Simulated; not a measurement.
# How the atoms sit in TiAl₂O₅

TiAl₂O₅, orthorhombic, space group Cmcm (No. 63), with a = 3.604 Å, b = 9.360 Å and c = 9.641 Å. This is the relaxed structure, by PBEsol.

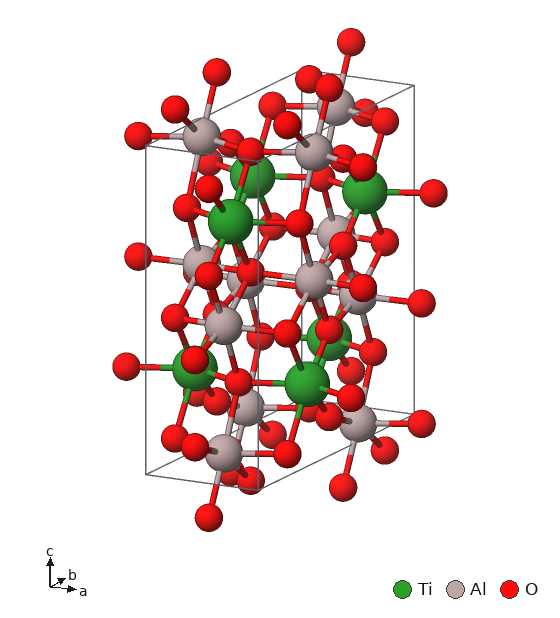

The frame is the conventional cell. Atoms beyond the cell are drawn where they complete the neighbours of those inside.

Each Ti has six O neighbours, four at 1.83–1.95 Å and two at 2.13 Å. Around each Al lie six O, 1.83–2.07 Å away. Taken together, the bonds run through the whole crystal in three dimensions.

With 4 formula units in a cell of 325.2 Å³ the density is 3.71 g/cm³.

Cost of the run (cell relaxation, PBEsol, TiAl2O5, 16 atoms, k-mesh 8×8×3, cutoff 420 eV): 6.8 s of wall time on 1 × NVIDIA GB200 (shared by up to 2 runs) with 12 threads of Arm Neoverse V2, shared host.
